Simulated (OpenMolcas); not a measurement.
Multiconfigurational calculation, with input and output: V³⁺

System: V³⁺, among 6 point charges of −1 e at 1.91 Å, trigonal prism (D3h), axial distortion 1.13, whose field is part of the energies.
Method: state-averaged CASSCF, active space 2 electrons in the shell 3d, basis ANO-RCC-VDZP, DKH2 scalar Hamiltonian, spin-orbit coupling by RASSI with atomic mean-field integrals (OpenMolcas).

### Summary

| quantity | value |
| --- | --- |
| outcome | converged |
| energy of the lowest spin-free term | −951.37554 hartree |
| energy of the lowest spin-orbit level | −951.37666 hartree |
| largest spread among components of a term | 0.0 cm⁻¹ |
| hardware | 1 CPU thread, shared host |
| wall time | 5 s |

### Remarks

Without dynamic correlation the splittings between terms come out too large, often by 20 to 50 %. Caveats: point charges lack covalency, field too small at true ligand charges.

### Input file
```
&GATEWAY
Coord
1

V 0.0 0.0 0.0
Basis=ANO-RCC-VDZP
Group=NoSym
NoMove
AngMom=0.0 0.0 0.0
AMFI
XField
6 Angstrom 0
1.573760 0.000000 1.082303 -1.000000
-0.786880 1.362916 1.082303 -1.000000
-0.786880 -1.362916 1.082303 -1.000000
1.573760 0.000000 -1.082303 -1.000000
-0.786880 1.362916 -1.082303 -1.000000
-0.786880 -1.362916 -1.082303 -1.000000
&SEWARD
&RASSCF
FileOrb=start.orb
Symmetry=1
Spin=3
nActEl=2 0 0
Inactive=9
Ras2=5
CIRoot=10 10 1
SDav=10
CIMx=300
Iter=120 100
PrWF=0.3
OrbListing=Nothing
MaxOrb=0
>>> COPY $Project.JobIph JOB001
&RASSCF
FileOrb=start.orb
Symmetry=1
Spin=1
nActEl=2 0 0
Inactive=9
Ras2=5
CIRoot=15 15 1
SDav=15
CIMx=300
Iter=120 100
PrWF=0.3
OrbListing=Nothing
MaxOrb=0
>>> COPY $Project.JobIph JOB002
&RASSI
NrOfJobIphs=2 10 15
1 2 3 4 5 6 7 8 9 10
1 2 3 4 5 6 7 8 9 10 11 12 13 14 15
IphNames
JOB001
JOB002
EJob
SpinOrbit
DIPRint=1.0
SOCoupling=1000.0
Subsets=2
Property=9
'ANGMOM' 1 'ANGMOM' 2 'ANGMOM' 3 'MLTPL  1' 1 'MLTPL  1' 2 'MLTPL  1' 3
'AMFI' 1 'AMFI' 2 'AMFI' 3
SOProperty=3
'ANGMOM' 1 'ANGMOM' 2 'ANGMOM' 3
```

The file start.orb holds starting orbitals from an earlier step. A driver script formed the levels outside the program, from RASSI's spin-orbit matrix and the active-space energies, averaged over the components of each term or state.

Command:
```bash
OMP_NUM_THREADS=1 MOLCAS_MEM=1689 MOLCAS_PROJECT=a pymolcas a.inp > a.log  # once for each step of the input, in one work folder
```

### Log (extracts)
```
--- SEWARD ---
Basis set label: V.ANO-RCC...5S4P2D1F.

      Electronic valence basis set:
      ------------------
      Associated Effective Charge  23.000000 au
      Associated Actual Charge     23.000000 au
      Nuclear Model: Point charge

      Shell  nPrim  nBasis  Cartesian Spherical Contaminant
         s      21       5        X
         p      15       4        X
         d      10       2                 X
         f       6       1                 X
                  Relativistic Douglas-Kroll-Hess integrals:
                    - DKH order of Hamiltonian: 2
                    - DKH order of Properties : 0
                  Atomic mean-field integrals
--- RASSCF ---
Wave function specifications:
      -----------------------------

      Number of closed shell electrons          18
      Number of electrons in active shells       2
      Max number of holes in RAS1 space          0
      Max nr of electrons in RAS3 space          0
      Number of inactive orbitals                9
      Number of active orbitals                  5
      Number of secondary orbitals              20
      Spin quantum number                      1.0
      State symmetry                             1
Orbital specifications:
      -----------------------

      Symmetry species                           1
                                                 a
      Frozen orbitals                            0
      Inactive orbitals                          9
      Active orbitals                            5
      RAS1 orbitals                              0
      RAS2 orbitals                              5
      RAS3 orbitals                              0
      Secondary orbitals                        20
      Deleted orbitals                           0
      Number of basis functions                 34
      Number of CSFs                            10
      Number of root(s) required                10
      Iter CI   SX   CI       RASSCF       Energy    max ROT     max BLB   max BLB  Level Ln srch  Step   QN
          iter iter root      energy       change     param      element    value   shift minimum  type update
 Nr of preliminary CI iterations:   1
        1   1    7    0  -951.18120077    0.00E+00   2.11E-01*   7  20 1 -3.26E-01*  0.33   0.00    SX    NO
        2   1    7    0  -951.34136647   -1.60E-01* -1.11E-02    9  22 1  9.41E-02*  0.50   0.00    SX    NO
        3   1    6    0  -951.34545397   -4.09E-03*  8.10E-03    9  22 1  8.25E-03*  0.49   0.00    SX    NO
        4   1    6    0  -951.34567155   -2.18E-04* -1.57E-03    9  22 1  4.00E-03*  0.49   0.00    SX    NO
        5   1    5    0  -951.34568727   -1.57E-05* -7.17E-04    9  22 1  8.73E-04*  0.49   1.38    QN   YES
        6   1    4    0  -951.34568868   -1.40E-06* -2.65E-05    7  14 1  1.08E-04*  0.49   1.01    QN   YES
        7   1    4    0  -951.34568869   -9.67E-09  -1.83E-05    7  14 1  4.47E-05   0.49   1.58    QN   YES
      Convergence after  7 iterations
        8   1    4    0  -951.34568869   -1.94E-09  -1.83E-05    8  18 1  3.27E-06   0.49   1.58    QN   YES
      Natural orbitals and occupation numbers for root  1
      sym 1:   1.000000  -0.000000  -0.000000   0.000000   1.000000
      Natural orbitals and occupation numbers for root  2
      sym 1:   1.000000   0.000000   1.000000   0.000000   0.000000
      Natural orbitals and occupation numbers for root  3
      sym 1:   0.000000   0.276740   0.723260   0.723260   0.276740
::    RASSCF root number  1 Total energy:   -951.37554081
::    RASSCF root number  2 Total energy:   -951.37554081
::    RASSCF root number  3 Total energy:   -951.36730561
::    RASSCF root number  4 Total energy:   -951.36730561
::    RASSCF root number  5 Total energy:   -951.36438085
::    RASSCF root number  6 Total energy:   -951.36437097
::    RASSCF root number  7 Total energy:   -951.36198776
::    RASSCF root number  8 Total energy:   -951.29394930
::    RASSCF root number  9 Total energy:   -951.29394930
::    RASSCF root number 10 Total energy:   -951.29255586
--- RASSCF ---
Wave function specifications:
      -----------------------------

      Number of closed shell electrons          18
      Number of electrons in active shells       2
      Max number of holes in RAS1 space          0
      Max nr of electrons in RAS3 space          0
      Number of inactive orbitals                9
      Number of active orbitals                  5
      Number of secondary orbitals              20
      Spin quantum number                      0.0
      State symmetry                             1
Orbital specifications:
      -----------------------

      Symmetry species                           1
                                                 a
      Frozen orbitals                            0
      Inactive orbitals                          9
      Active orbitals                            5
      RAS1 orbitals                              0
      RAS2 orbitals                              5
      RAS3 orbitals                              0
      Secondary orbitals                        20
      Deleted orbitals                           0
      Number of basis functions                 34
      Number of CSFs                            15
      Number of root(s) required                15
      Iter CI   SX   CI       RASSCF       Energy    max ROT     max BLB   max BLB  Level Ln srch  Step   QN
          iter iter root      energy       change     param      element    value   shift minimum  type update
 Nr of preliminary CI iterations:   1
        1   1    6    0  -951.27341431    0.00E+00   1.33E-02   13  26 1 -6.56E-03*  0.49   0.00    SX    NO
        2   1    6    0  -951.27404753   -6.33E-04* -1.91E-03    8  21 1 -6.63E-03*  0.48   0.00    SX    NO
        3   1    5    0  -951.27408889   -4.14E-05* -7.32E-04    9  20 1 -1.26E-03*  0.48   0.00    SX    NO
        4   1    5    0  -951.27409254   -3.64E-06*  1.94E-04    8  21 1 -4.41E-04*  0.48   0.00    SX    NO
        5   1    5    0  -951.27409288   -3.43E-07*  8.70E-05    9  20 1 -1.22E-04*  0.48   1.45    LS   YES
        6   1    4    0  -951.27409291   -3.65E-08* -1.22E-05    7  22 1  2.18E-05   0.48   1.00    QN   YES
        7   1    3    0  -951.27409291   -6.41E-10  -5.57E-06    8  23 1 -2.85E-06   0.48   1.32    QN   YES
      Convergence after  7 iterations
        8   1    3    0  -951.27409292   -7.11E-11  -5.57E-06    8  10 1  4.82E-07   0.48   1.32    QN   YES
      Natural orbitals and occupation numbers for root  1
      sym 1:   0.471861   0.471862   0.953241   0.051518   0.051518
      Natural orbitals and occupation numbers for root  2
      sym 1:   0.769877   0.000005   0.773887   0.228115   0.228115
      Natural orbitals and occupation numbers for root  3
      sym 1:   0.000000   0.771915   0.771854   0.228115   0.228115
::    RASSCF root number  1 Total energy:   -951.31162390
::    RASSCF root number  2 Total energy:   -951.30886727
::    RASSCF root number  3 Total energy:   -951.30886727
::    RASSCF root number  4 Total energy:   -951.30363428
::    RASSCF root number  5 Total energy:   -951.30363428
::    RASSCF root number  6 Total energy:   -951.27475672
::    RASSCF root number  7 Total energy:   -951.27419701
::    RASSCF root number  8 Total energy:   -951.27419701
::    RASSCF root number  9 Total energy:   -951.27314111
::    RASSCF root number 10 Total energy:   -951.27314111
::    RASSCF root number 11 Total energy:   -951.26868383
::    RASSCF root number 12 Total energy:   -951.26868383
::    RASSCF root number 13 Total energy:   -951.26820555
::    RASSCF root number 14 Total energy:   -951.26813070
::    RASSCF root number 15 Total energy:   -951.13162987
--- RASSI ---
SPIN-FREE ENERGIES:
  (Shifted by EMIN (a.u.) =       -951.3755408119)

 SF State       Relative EMIN(au)   Rel lowest level(eV)    D:o, cm**(-1)      L_eff

     1             0.0000000000        0.0000000000              0.0000         3.0
     2             0.0000000011        0.0000000308              0.0002         3.0
     3             0.0082352002        0.2240912129           1807.4175         3.0
     4             0.0082352015        0.2240912489           1807.4178         3.0
     5             0.0111599614        0.3036780202           2449.3284         3.0
     6             0.0111698389        0.3039467997           2451.4963         3.0
     7             0.0135530484        0.3687972352           2974.5503         3.0
    11             0.0639169096        1.7392677137          14028.1402         2.1
    12             0.0666735421        1.8142795077          14633.1511         2.1
    13             0.0666735430        1.8142795308          14633.1513         2.1
    14             0.0719065334        1.9566764541          15781.6599         2.0
    15             0.0719065346        1.9566764872          15781.6602         2.0
     8             0.0815915096        2.2202180818          17907.2665         1.0
     9             0.0815915112        2.2202181266          17907.2669         1.0
    10             0.0829849533        2.2581356156          18213.0920         1.0
    16             0.1007840929        2.7424748799          22119.5516         3.9
    17             0.1013438046        2.7577054117          22242.3942         4.0
    18             0.1013438061        2.7577054517          22242.3945         4.0
    19             0.1023997044        2.7864379069          22474.1374         4.0
    20             0.1023997044        2.7864379069          22474.1374         4.0
    21             0.1068569797        2.9077265464          23452.3962         3.9
    22             0.1068569797        2.9077265464          23452.3962         3.9
    23             0.1073352656        2.9207413695          23557.3678         4.0
    24             0.1074101149        2.9227781232          23573.7954         4.0
    25             0.2439109380        6.6371547440          53532.2632         0.1
     Dipole printing threshold changed to   1.00000000E+00

++ Dipole transition strengths (spin-free states):
   -----------------------------------------------
     for osc. strength at least  1.00000000E+00

  ( Max oscillator strength is only    3.0895316515704999E-006 )
--
Eigenvalues of complex Hamiltonian:
   -----------------------------------
  (Shifted by EMIN (a.u.) =       -951.3755408119)

 SO State       Relative EMIN(au)   Rel lowest level(eV)    D:o, cm**(-1)     J-value

     1            -0.0011223496        0.0000000009              0.0000         2.4
     2            -0.0011223496        0.0000000000              0.0000         2.4
     3            -0.0002227264        0.0244799929            197.4445         2.4
     4            -0.0002227253        0.0244800235            197.4447         2.4
     5             0.0008970780        0.0549514253            443.2131         2.4
     6             0.0008971488        0.0549533500            443.2287         2.4
     7             0.0072511660        0.2278549664           1837.7742         2.5
     8             0.0077496960        0.2414206582           1947.1889         3.0
     9             0.0080887186        0.2506459340           2021.5958         3.0
    10             0.0080887198        0.2506459668           2021.5961         3.0
    11             0.0088390201        0.2710626787           2186.2679         3.1
    12             0.0088390203        0.2710626832           2186.2680         3.1
    13             0.0097514835        0.2958920714           2386.5305         1.8
    14             0.0097514836        0.2958920761           2386.5305         1.8
    15             0.0112272449        0.3360495852           2710.4227         1.9
    16             0.0112370579        0.3363166115           2712.5764         1.9
    17             0.0126252897        0.3740923229           3017.2581         1.6
    18             0.0126252897        0.3740923229           3017.2581         1.6
    19             0.0138071156        0.4062514435           3276.6389         3.4
    20             0.0138071155        0.4062514413           3276.6388         3.4
    21             0.0139967686        0.4114121659           3318.2629         3.7
    22             0.0638720582        1.7685879352          14264.6237         2.1
    23             0.0665897182        1.8425392292          14861.0811         1.2
    24             0.0665897190        1.8425392520          14861.0813         1.2
    25             0.0717449230        1.9828194984          15992.5178         1.8
    26             0.0717449242        1.9828195313          15992.5180         1.8
    27             0.0808561407        2.2307483629          17992.1989         0.4
    28             0.0811036683        2.2374839312          18046.5250         1.0
    29             0.0814810061        2.2477518172          18129.3410         0.9
    30             0.0814810076        2.2477518566          18129.3414         0.9
    31             0.0821968586        2.2672311570          18286.4525         1.0
    32             0.0821968586        2.2672311567          18286.4525         1.0
    33             0.0832805053        2.2967186849          18524.2855         1.9
    34             0.0832869901        2.2968951458          18525.7087         1.6
    35             0.0832869903        2.2968951515          18525.7088         1.6
    36             0.1008011946        2.7734809277          22369.6323         3.9
    37             0.1013552993        2.7885588856          22491.2442         3.9
    38             0.1013553008        2.7885589256          22491.2445         3.9
    39             0.1024102855        2.8172665237          22722.7869         1.6
    40             0.1024102855        2.8172665237          22722.7869         1.6
    41             0.1068701554        2.9386257644          23701.6152         3.4
Weights of the five most important spin-orbit-free states for each spin-orbit state.

 SO State  Total energy (au)           Spin-free states, spin, and weights
 -------------------------------------------------------------------------------------------------------
    1        -0.001122       1 1.0  0.4927    2 1.0  0.4927    4 1.0  0.0142   14 0.0  0.0003    7 1.0  0.0001
    2        -0.001122       1 1.0  0.4927    2 1.0  0.4927    3 1.0  0.0142   15 0.0  0.0003    7 1.0  0.0001
    3        -0.000223       1 1.0  0.9776    3 1.0  0.0074    4 1.0  0.0074    5 1.0  0.0037    6 1.0  0.0037
    4        -0.000223       2 1.0  0.9776    3 1.0  0.0074    4 1.0  0.0074    5 1.0  0.0037    6 1.0  0.0037
    5         0.000897       2 1.0  0.4966    1 1.0  0.4966    5 1.0  0.0067   23 0.0  0.0001    6 1.0  0.0000
    6         0.000897       2 1.0  0.4966    1 1.0  0.4966    6 1.0  0.0067   24 0.0  0.0001    5 1.0  0.0000
    7         0.007251       3 1.0  0.4650    4 1.0  0.4650    7 1.0  0.0693   11 0.0  0.0007   10 1.0  0.0000
    8         0.007750       3 1.0  0.5000    4 1.0  0.5000    9 1.0  0.0000    8 1.0  0.0000    1 1.0  0.0000
    9         0.008089       3 1.0  0.9401    7 1.0  0.0456    1 1.0  0.0070    2 1.0  0.0070   15 0.0  0.0002
   10         0.008089       4 1.0  0.9401    7 1.0  0.0456    2 1.0  0.0070    1 1.0  0.0070   14 0.0  0.0002
   11         0.008839       4 1.0  0.4880    3 1.0  0.4880    2 1.0  0.0126    5 1.0  0.0057    6 1.0  0.0057
   12         0.008839       4 1.0  0.4880    3 1.0  0.4880    1 1.0  0.0126    5 1.0  0.0057    6 1.0  0.0057
```

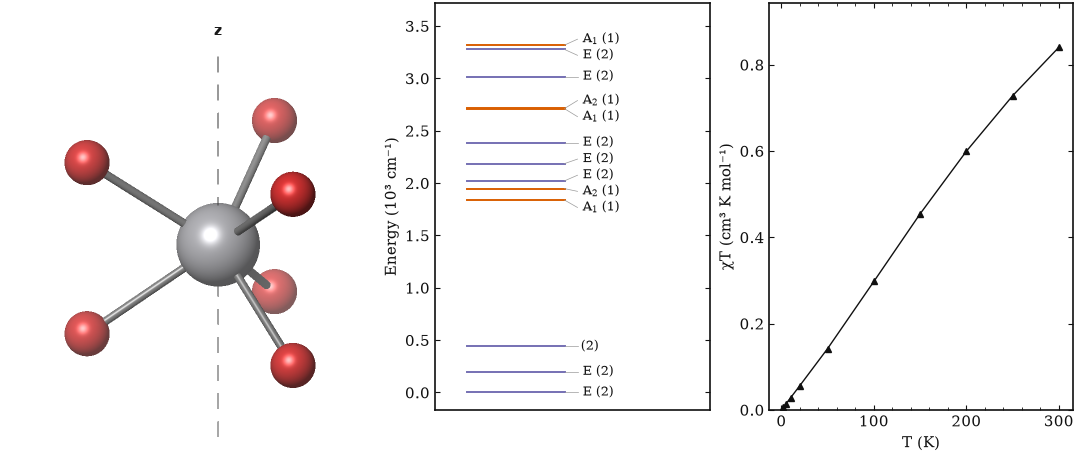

**Figure 1.** V³⁺ (3d²) among 6 point charges of −1 e at 1.91 Å, arranged as: trigonal prism (D3h), axial distortion 1.13, with its levels and susceptibility. Labels give the representation in O, Td, D4 or D3 as the site allows (double group for half-integer spin) where it could be assigned and, in brackets, the degeneracy; spin-free states, where drawn, share the zero of the spin-orbit levels. Powder susceptibility by Van Vleck's formula. The ground level is E, doubly degenerate, 100 % from states of spin multiplicity 3. Its principal g values are all close to zero. The next level lies at 197 cm⁻¹ (E). χT is 0.00564 cm³ K mol⁻¹ at 2 K and 0.840 at 300 K, an effective moment of 2.59 μB.
